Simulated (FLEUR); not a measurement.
# Fixed-spin-moment curve of Fe3Ge with FLEUR

Wanted: E(M) for Fe3Ge, with its minima.

Main program and level: FLEUR MaX-R8.1; PBE; all-electron FLAPW, Dirac cores, scalar-relativistic bands.

**1. Starting point**

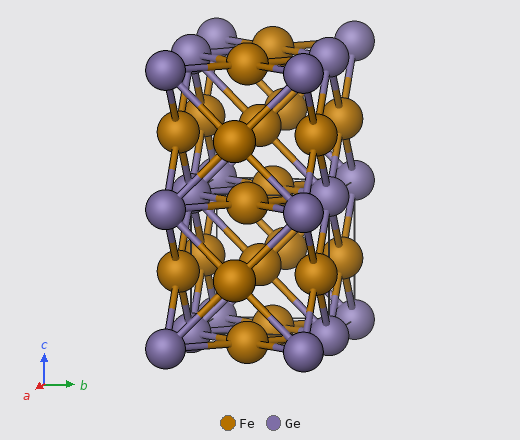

Start, viewed slightly off an axis; iron orange, germanium purple. 2×1×2 cells are drawn. Some periodic images of atoms are drawn too.

The cell comes from a database of computed structures and need not be the stable phase.

**2. The free run**

The free run tells which range of moments is worth scanning.

inpgen writes inp.xml from crystal.txt; cutoffs, mixing, functional, smearing and local orbitals are then set in the file. The k list default-1 (kpts.xml, not shown) is a Γ-centred 10×10×10 mesh; where the ranks do not divide the number of points, some are split in two of half the weight.

Input file inp.xml:

```
<?xml version="1.0" encoding="UTF-8" standalone="no"?>
<fleurInput fleurInputVersion="0.39">
   <comment>
      Fe3Ge
   </comment>
   <calculationSetup>
      <cutoffs Kmax="3.6" Gmax="10.8" GmaxXC="10.8" numbands="0"/>
      <scfLoop itmax="120" minDistance="0.00002" maxIterBroyd="15" imix="Anderson" alpha="0.05" precondParam="0.0" spinf="2.0" sdNocoIR="T"/>
      <coreElectrons ctail="T" frcor="F" kcrel="0" coretail_lmax="0"/>
      <xcFunctional name="pbe" relativisticCorrections="F"/>
      <magnetism jspins="2"/>
      <soc l_soc="F" theta="0.0" phi="0.0" spav="F"/>
      <expertModes spex="0" secvar="F"/>
      <geometryOptimization l_f="F" forcealpha="1.0" forcemix="BFGS" epsdisp="0.00001" epsforce="0.00001"/>
      <ldaU l_linMix="F" mixParam="0.05" spinf="1.0"/>
   </calculationSetup>
   <cell>
      <bzIntegration valenceElectrons="62.0" mode="hist" fermiSmearingEnergy="0.00183747">
         <kPointListSelection listName="default-1"/>
         <xi:include xmlns:xi="http://www.w3.org/2001/XInclude" href="kpts.xml"> </xi:include>
      </bzIntegration>
      <xi:include xmlns:xi="http://www.w3.org/2001/XInclude" href="sym.xml"> </xi:include>
      <bulkLattice scale="1.0">
         <bravaisMatrix>
            <row-1>    6.9173434617558840     0.0000000000000000     0.0000000000000000</row-1>
            <row-2>    0.0000000000000000     6.9173434617558840     0.0000000000000000</row-2>
            <row-3>    0.0000000000000000     0.0000000000000000     6.9173434617558840</row-3>
         </bravaisMatrix>
      </bulkLattice>
   </cell>
   <atomSpecies>
      <species name="Iron (Fe) 2.800" element="Fe" atomicNumber="26">
         <mtSphere radius="2.38" gridPoints="787" logIncrement="0.016"/>
         <atomicCutoffs lmax="8" lnonsphr="6"/>
         <electronConfig flipSpins="F">
            <coreConfig>(1s1/2) (2s1/2) (2p1/2) (2p3/2)</coreConfig>
            <valenceConfig>(3s1/2) (3p1/2) (3p3/2) (4s1/2) (3d3/2) (3d5/2)</valenceConfig>
            <stateOccupation state="(3d3/2)" spinUp="1.4" spinDown="1.0"/>
            <stateOccupation state="(3d5/2)" spinUp="3.0" spinDown="0.6"/>
         </electronConfig>
         <energyParameters s="4" p="4" d="3" f="4"/>
         <lo type="SCLO" l="0" n="3" eDeriv="0"/>
         <lo type="SCLO" l="1" n="3" eDeriv="0"/>
      </species>
      <species name="Germanium (Ge)" element="Ge" atomicNumber="32">
         <mtSphere radius="2.38" gridPoints="787" logIncrement="0.016"/>
         <atomicCutoffs lmax="8" lnonsphr="6"/>
         <electronConfig flipSpins="F">
            <coreConfig>(1s1/2) (2s1/2) (2p1/2) (2p3/2) (3s1/2) (3p1/2) (3p3/2)</coreConfig>
            <valenceConfig>(4s1/2) (3d3/2) (3d5/2) (4p1/2) (4p3/2)</valenceConfig>
            <stateOccupation state="(4p1/2)" spinUp="0.333333" spinDown="0.333333"/>
            <stateOccupation state="(4p3/2)" spinUp="0.666667" spinDown="0.666667"/>
         </electronConfig>
         <energyParameters s="4" p="4" d="3" f="4"/>
      </species>
   </atomSpecies>
   <atomGroups>
      <atomGroup species="Iron (Fe) 2.800">
         <relPos label="                   1">.0000000000 1.000/2.000 1.000/2.000</relPos>
         <relPos label="                   2">1.000/2.000 1.000/2.000 .0000000000</relPos>
         <relPos label="                   3">1.000/2.000 .0000000000 1.000/2.000</relPos>
         <force calculate="T" relaxXYZ="TTT"/>
      </atomGroup>
      <atomGroup species="Germanium (Ge)">
         <relPos label="                   4">.0000000000 .0000000000 .0000000000</relPos>
         <force calculate="T" relaxXYZ="TTT"/>
      </atomGroup>
   </atomGroups>
   <output dos="F" band="F" slice="F">
      <bandDOS minEnergy="-.5*Htr" maxEnergy="0.5*Htr" sigma="0.015" storeEVData="T"/>
      <plotting iplot="0" polar="F">
         <plot TwoD="T" vec1="  1.0  0.0  0.0" vec2="  0.0  1.0  0.0" vec3="  0.0  0.0  1.0" zero="  0.0  0.0  0.0" file="plot"/>
      </plotting>
      <moessbauerParams electricFieldGradient="F" isomerShift="F" coreHyperfine="F" valenceHyperfine="F"/>
   </output>
</fleurInput>
```

Input file crystal.txt:

```
Fe3Ge
&input film=F cartesian=F /
3.66050052000  0.00000000000  0.00000000000
0.00000000000  3.66050052000  0.00000000000
0.00000000000  0.00000000000  3.66050052000
1.8897261246
1.0 1.0 1.0

4
26 0.00000000000  0.50000000000  0.50000000000 : 2.800
26 0.50000000000  0.50000000000  0.00000000000 : 2.800
26 0.50000000000  0.00000000000  0.50000000000 : 2.800
32 0.00000000000  0.00000000000  0.00000000000

&kpt div1=10 div2=10 div3=10 gamma=T /
```

Run with:

```sh
OMP_NUM_THREADS=1 inpgen -f crystal.txt > inpgen.log  # inp.xml is then edited as shown
OMP_NUM_THREADS=1 mpirun -n 4 fleur_MPI > fleur.log
```

Log:

```text
Welcome to FLEUR        (www.flapw.de)
      MaX-Release 8.1          (www.max-centre.eu)

 ========== k-point set info ==========
 Selected k-point list: default-1
 k-point list type: mesh
 10 x 10 x 10
 Number of k points: 56

 ------------Calculation Setup---------------------------
 Number of MPI-tasks      :            4
 Number of PE/node        :            4
 Number of OMP-threads    :            1
 k-points in parallel     :            4
 pe's per k-point         :            1
 No of k-point loops      :           14
 Eigenvalue solver        :       lapack
 Number of basis functions:          304
 Approximate size of matrices (H+S) per k-point:         0.001 GB
 --------------------------------------------------------
 Iteration:     1   Distance:      11.67431155 me/bohr^3
 Iteration:     2   Distance:      11.14623804 me/bohr^3
 Iteration:     3   Distance:       7.07937079 me/bohr^3
 Iteration:     4   Distance:       4.27857772 me/bohr^3
 Iteration:     5   Distance:       3.85946628 me/bohr^3
 Iteration:     6   Distance:       1.38144970 me/bohr^3
 Iteration:     7   Distance:       1.19693306 me/bohr^3
 Iteration:     8   Distance:       0.96145009 me/bohr^3
 Iteration:     9   Distance:       0.60589756 me/bohr^3
 Iteration:    10   Distance:       0.35067857 me/bohr^3
 Iteration:    11   Distance:       0.19997034 me/bohr^3
 Iteration:    12   Distance:       0.07776626 me/bohr^3
 Iteration:    13   Distance:       0.02298621 me/bohr^3
 Iteration:    14   Distance:       0.01190764 me/bohr^3
 Iteration:    15   Distance:       0.00383953 me/bohr^3
 Iteration:    16   Distance:       0.00357125 me/bohr^3
 Iteration:    17   Distance:       0.00251805 me/bohr^3
 Iteration:    18   Distance:       0.00087635 me/bohr^3
 Iteration:    19   Distance:       0.00048871 me/bohr^3
 Iteration:    20   Distance:       0.00020869 me/bohr^3
 Iteration:    21   Distance:       0.00018441 me/bohr^3
 Iteration:    22   Distance:       0.00005379 me/bohr^3
 Iteration:    23   Distance:       0.00001751 me/bohr^3

 ********************************************************************
 Run finished successfully
 Stop message:
   all done
 ********************************************************************

--- out.xml (last complete iteration) ---
<iteration numberForCurrentRun="   23" overallNumber="   23">
         <energyParameters units="Htr">
            <atomicEP atomType="1" spin="1" branch="4s" branchLowest="-2.86" branchHighest="1.69" value="0.2186567779"/>
            <atomicEP atomType="1" spin="1" branch="4p" branchLowest="-1.60" branchHighest="2.24" value="0.3517351369"/>
            <atomicEP atomType="1" spin="1" branch="3d" branchLowest="-9.99" branchHighest="0.40" value="0.2887629687"/>
            <atomicEP atomType="1" spin="1" branch="4f" branchLowest="-9.99" branchHighest="3.34" value="0.6651670735"/>
            <loAtomicEP atomType="1" spin="1" branch="3s" branchLowest="-29.50" branchHighest="-2.86" value="-2.8641371252"/>
            <loAtomicEP atomType="1" spin="1" branch="3p" branchLowest="-25.04" branchHighest="-1.60" value="-1.6173357494"/>
            <atomicEP atomType="2" spin="1" branch="4s" branchLowest="-5.65" branchHighest="0.78" value="0.0229508204"/>
            <atomicEP atomType="2" spin="1" branch="4p" branchLowest="-3.71" branchHighest="1.41" value="0.2510855658"/>
            <atomicEP atomType="2" spin="1" branch="3d" branchLowest="-9.99" branchHighest="-0.52" value="-0.5331742537"/>
            <atomicEP atomType="2" spin="1" branch="4f" branchLowest="-9.99" branchHighest="3.25" value="0.6206592960"/>
            <atomicEP atomType="1" spin="2" branch="4s" branchLowest="-2.76" branchHighest="1.76" value="0.2183640476"/>
            <atomicEP atomType="1" spin="2" branch="4p" branchLowest="-1.51" branchHighest="2.31" value="0.3452562137"/>
            <atomicEP atomType="1" spin="2" branch="3d" branchLowest="-9.99" branchHighest="0.50" value="0.3545489325"/>
            <atomicEP atomType="1" spin="2" branch="4f" branchLowest="-9.99" branchHighest="3.40" value="0.6539555393"/>
            <loAtomicEP atomType="1" spin="2" branch="3s" branchLowest="-29.46" branchHighest="-2.76" value="-2.7686211100"/>
            <loAtomicEP atomType="1" spin="2" branch="3p" branchLowest="-25.01" branchHighest="-1.51" value="-1.5241577328"/>
            <atomicEP atomType="2" spin="2" branch="4s" branchLowest="-5.65" branchHighest="0.78" value="0.0072211928"/>
            <atomicEP atomType="2" spin="2" branch="4p" branchLowest="-3.71" branchHighest="1.40" value="0.2316452018"/>
            <atomicEP atomType="2" spin="2" branch="3d" branchLowest="-9.99" branchHighest="-0.52" value="-0.5341680994"/>
            <atomicEP atomType="2" spin="2" branch="4f" branchLowest="-9.99" branchHighest="3.24" value="0.5990707305"/>
         </energyParameters>
         <bandgap value="0.0024790477" units="eV"/>
         <sumValenceSingleParticleEnergies value="-43.1895480693" units="Htr"/>
         <FermiEnergy value="0.3861921574" units="Htr"/>
         <valenceDensity>
            <mtCharges spin="1">
               <mtCharge atomType="1" total="8.7051218" s="1.2012452" p="3.2163899" d="4.2676630" f="0.0154223"/>
               <mtCharge atomType="2" total="6.2596367" s="0.5733702" p="0.6333265" d="5.0267061" f="0.0201279"/>
            </mtCharges>
            <mtCharges spin="2">
               <mtCharge atomType="1" total="6.4362834" s="1.1969638" p="3.2237393" d="1.9984361" f="0.0142619"/>
               <mtCharge atomType="2" total="6.4029783" s="0.5712628" p="0.7944070" d="5.0178986" f="0.0155619"/>
            </mtCharges>
            <spinDependentCharge spin="1" total="34.2825066" interstitial="1.9075047" mtSpheres="32.3750020"/>
            <spinDependentCharge spin="2" total="27.7174934" interstitial="2.0056649" mtSpheres="25.7118285"/>
            <totalCharge value="62.0000000000"/>
         </valenceDensity>
         <coreStates atomType="     1" atomicNumber=" 26" spin="1" kinEnergy="    574.6579907964" eigValSum="   -361.1425977499" lostElectrons=" 0.000000">
            <state n="1" l="0" j="0.5" energy="-256.5179955694" weight="1.0000000000"/>
            <state n="2" l="0" j="0.5" energy="-29.5009670403" weight="1.0000000000"/>
            <state n="2" l="1" j="0.5" energy="-25.3467148314" weight="1.0000000000"/>
            <state n="2" l="1" j="1.5" energy="-24.8884601544" weight="2.0000000000"/>
         </coreStates>
         <coreStates atomType="     1" atomicNumber=" 26" spin="2" kinEnergy="    575.0897773895" eigValSum="   -361.0051492198" lostElectrons=" 0.000000">
            <state n="1" l="0" j="0.5" energy="-256.5182519238" weight="1.0000000000"/>
            <state n="2" l="0" j="0.5" energy="-29.4588574627" weight="1.0000000000"/>
            <state n="2" l="1" j="0.5" energy="-25.3154660603" weight="1.0000000000"/>
            <state n="2" l="1" j="1.5" energy="-24.8562868865" weight="2.0000000000"/>
         </coreStates>
         <coreStates atomType="     2" atomicNumber=" 32" spin="1" kinEnergy="    993.1517852637" eigValSum="   -599.3288745026" lostElectrons=" 0.000189">
            <state n="1" l="0" j="0.5" energy="-402.1591949206" weight="1.0000000000"/>
            <state n="2" l="0" j="0.5" energy="-49.8576149062" weight="1.0000000000"/>
            <state n="2" l="1" j="0.5" energy="-44.2868226266" weight="1.0000000000"/>
            <state n="2" l="1" j="1.5" energy="-43.1155444317" weight="2.0000000000"/>
            <state n="3" l="0" j="0.5" energy="-5.6544233751" weight="1.0000000000"/>
            <state n="3" l="1" j="0.5" energy="-3.8180372528" weight="1.0000000000"/>
            <state n="3" l="1" j="1.5" energy="-3.6608462789" weight="2.0000000000"/>
         </coreStates>
         <coreStates atomType="     2" atomicNumber=" 32" spin="2" kinEnergy="    993.1494972588" eigValSum="   -599.3314411255" lostElectrons=" 0.000192">
            <state n="1" l="0" j="0.5" energy="-402.1595742581" weight="1.0000000000"/>
            <state n="2" l="0" j="0.5" energy="-49.8576374063" weight="1.0000000000"/>
            <state n="2" l="1" j="0.5" energy="-44.2870682587" weight="1.0000000000"/>
            <state n="2" l="1" j="1.5" energy="-43.1157753118" weight="2.0000000000"/>
            <state n="3" l="0" j="0.5" energy="-5.6547269159" weight="1.0000000000"/>
            <state n="3" l="1" j="0.5" energy="-3.8184150178" weight="1.0000000000"/>
            <state n="3" l="1" j="1.5" energy="-3.6612343225" weight="2.0000000000"/>
         </coreStates>
         <allElectronCharges>
            <spinDependentCharge spin="1" total="58.2825066" interstitial="1.9076781" mtSpheres="56.3748285"/>
            <spinDependentCharge spin="2" total="51.7174934" interstitial="2.0058411" mtSpheres="49.7116523"/>
            <totalCharge value="109.9999999877"/>
         </allElectronCharges>
         <magneticMomentsInMTSpheres units="muBohr">
            <globalMagMoment atomType="1" vec="0.00000   0.00000   2.26884"/>
            <localMagMoment atomType="1" vec="0.00000   0.00000   2.26884"/>
            <globalMagMoment atomType="2" vec="0.00000   0.00000  -0.14334"/>
            <localMagMoment atomType="2" vec="0.00000   0.00000  -0.14334"/>
         </magneticMomentsInMTSpheres>
         <moessbauerParams unitsHFF="kG" unitsIS="e/bohr^3" unitsEFG="Htr/bohr^2">
         </moessbauerParams>
         <totalEnergy value="    -5917.5004982016" units="Htr">
            <sumOfEigenvalues value="    -3408.2931046064">
               <coreElectrons value="-3365.1035565371"/>
               <valenceElectrons value="-43.1895480693"/>
            </sumOfEigenvalues>
            <densityCoulombPotentialIntegral value="-9100.6912785859"/>
            <densityEffectivePotentialIntegral value="-9422.4410776644"/>
            <chargeDenXCDenIntegral value="-247.7054238091"/>
            <FockExchangeEnergyValence value="0.0000000000"/>
            <FockExchangeEnergyCore value="0.0000000000"/>
            <atomTypeDependentContributions atomType="1">
               <electronNucleiInteractionDifferentMTs value="4564.7784761264"/>
               <MadelungTerm value="-27.6194437981"/>
            </atomTypeDependentContributions>
            <atomTypeDependentContributions atomType="2">
               <electronNucleiInteractionDifferentMTs value="2527.3855390478"/>
               <MadelungTerm value="-13.8139491853"/>
            </atomTypeDependentContributions>
            <tkbTimesEntropy value="0.0009701660"/>
            <freeEnergy value="-5917.5014683676"/>
            <extrapolationTo0K value="-5917.5009832846"/>
         </totalEnergy>
         <densityConvergence units="me/bohr^3">
            <chargeDensity spin="1" distance="0.0000120469"/>
            <chargeDensity spin="2" distance="0.0000103952"/>
            <overallChargeDensity distance="0.0000175139"/>
            <spinDensity distance="0.0000141294"/>
         </densityConvergence>
      </iteration>
```

Run time: 20 s. Hardware: 4 MPI ranks of AMD EPYC 9R45, shared host; peak memory 0.24 GiB; 78 s of CPU time.

Spin moment in the muffin-tin sphere by atom:

```
atom  spin moment in the muffin-tin sphere (μB)
 Fe1                                       2.27
 Fe2                                       2.27
 Fe3                                       2.27
 Ge4                                      -0.14
```

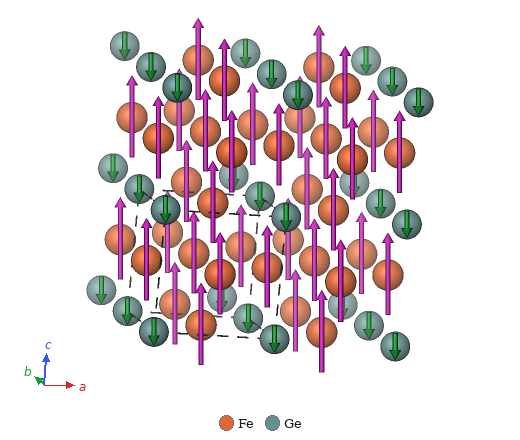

Spin moment in the muffin-tin sphere as arrows, the longest 2.27 μB. Up and down stand for the sign. Arrows give size and sign along the axis of quantisation, drawn up and down the page. Each arrow also spans its atom, so small moments look longer than they are. The two directions have two colours. 2×2×2 cells are drawn. Some periodic images of atoms are drawn too.

This step gave:

* free energy: -161023.4181 eV
* program's band gap on this mesh (in a metal only a level spacing): 0.002479 eV
* magnetization: 6.565 μB
* final state: ferromagnetic, with opposed induced moments

After 23 cycles the largest moment stands at 2.27 μB.

**3. No spin polarisation**

Edit inp.xml of step 2 so:

```diff
@@ -10,3 +10,3 @@
       <xcFunctional name="pbe" relativisticCorrections="F"/>
-      <magnetism jspins="2"/>
+      <magnetism jspins="1"/>
       <soc l_soc="F" theta="0.0" phi="0.0" spav="F"/>
@@ -31,3 +31,3 @@
    <atomSpecies>
-      <species name="Iron (Fe) 2.800" element="Fe" atomicNumber="26">
+      <species name="Iron (Fe)" element="Fe" atomicNumber="26">
          <mtSphere radius="2.38" gridPoints="787" logIncrement="0.016"/>
@@ -37,4 +37,4 @@
             <valenceConfig>(3s1/2) (3p1/2) (3p3/2) (4s1/2) (3d3/2) (3d5/2)</valenceConfig>
-            <stateOccupation state="(3d3/2)" spinUp="1.4" spinDown="1.0"/>
-            <stateOccupation state="(3d5/2)" spinUp="3.0" spinDown="0.6"/>
+            <stateOccupation state="(3d3/2)" spinUp="1.200000" spinDown="1.200000"/>
+            <stateOccupation state="(3d5/2)" spinUp="1.800000" spinDown="1.800000"/>
          </electronConfig>
@@ -57,3 +57,3 @@
    <atomGroups>
-      <atomGroup species="Iron (Fe) 2.800">
+      <atomGroup species="Iron (Fe)">
          <relPos label="                   1">.0000000000 1.000/2.000 1.000/2.000</relPos>
```

Input file crystal.txt:

```
Fe3Ge
&input film=F cartesian=F /
3.66050052000  0.00000000000  0.00000000000
0.00000000000  3.66050052000  0.00000000000
0.00000000000  0.00000000000  3.66050052000
1.8897261246
1.0 1.0 1.0

4
26 0.00000000000  0.50000000000  0.50000000000
26 0.50000000000  0.50000000000  0.00000000000
26 0.50000000000  0.00000000000  0.50000000000
32 0.00000000000  0.00000000000  0.00000000000

&kpt div1=10 div2=10 div3=10 gamma=T /
```

Log:

```text
[banner, memory and clock lines left out]
Welcome to FLEUR        (www.flapw.de)
      MaX-Release 8.1          (www.max-centre.eu)

 ========== k-point set info ==========
 Selected k-point list: default-1
 k-point list type: mesh
 10 x 10 x 10
 Number of k points: 56

 [... set-up left out ...]
 Iteration:     1   Distance:       8.98941345 me/bohr^3
 Iteration:     2   Distance:       7.83413795 me/bohr^3
 Iteration:     3   Distance:       5.77882779 me/bohr^3
 Iteration:     4   Distance:       2.36812053 me/bohr^3
 Iteration:     5   Distance:       2.13712431 me/bohr^3
 Iteration:     6   Distance:       1.04272761 me/bohr^3
 Iteration:     7   Distance:       0.24957912 me/bohr^3
 Iteration:     8   Distance:       0.25180143 me/bohr^3
[... lines left out ...]
 Iteration:    14   Distance:       0.00013372 me/bohr^3
 Iteration:    15   Distance:       0.00015489 me/bohr^3
 Iteration:    16   Distance:       0.00013636 me/bohr^3
 Iteration:    17   Distance:       0.00004299 me/bohr^3
 Iteration:    18   Distance:       0.00002299 me/bohr^3
 Iteration:    19   Distance:       0.00000254 me/bohr^3

 ********************************************************************
 Run finished successfully
 Stop message:
   all done
 ********************************************************************

--- out.xml (last complete iteration) ---
<iteration numberForCurrentRun="   19" overallNumber="   19">
         [... left out ...]
         <bandgap value="0.0020300035" units="eV"/>
         <sumValenceSingleParticleEnergies value="-43.2772341289" units="Htr"/>
         <FermiEnergy value="0.3640420181" units="Htr"/>
         [... left out ...]
         <totalEnergy value="    -5917.4445183716" units="Htr">
            <sumOfEigenvalues value="    -3408.8104913395">
               <coreElectrons value="-3365.5332572106"/>
               <valenceElectrons value="-43.2772341289"/>
            </sumOfEigenvalues>
         [... left out ...]
            <freeEnergy value="-5917.4484179010"/>
            <extrapolationTo0K value="-5917.4464681363"/>
         </totalEnergy>
         <densityConvergence units="me/bohr^3">
            <chargeDensity spin="1" distance="0.0000025443"/>
         </densityConvergence>
      </iteration>
```

Run time: 9.7 s. Hardware: 4 MPI ranks; peak memory 0.23 GiB; 38 s of CPU time.

This step gave:

* free energy: -161021.9745 eV
* program's band gap on this mesh (in a metal only a level spacing): 0.002030 eV
* final state: non-magnetic (no spin polarisation)

Its energy lies +1443.6 meV a cell from the free run's.

(Part 1 of 2 ends here.)

[Logs and program files are shortened in this print: banners, set-up blocks, solver, clock and traceback lines can be left out without a mark of their own.]

[Logs are printed without paths, hosts, clocks, repeated set-up lines and the standing remarks that a program may print on its own settings, such as how far it seeks lower states.]

[Hosts, paths, dates, database ids (printed as entryN), source tags and the programs' standing remarks are cut or masked in the printed files.]

[Where a cell is said to come from a database of computed structures, the database is the Materials Project.]
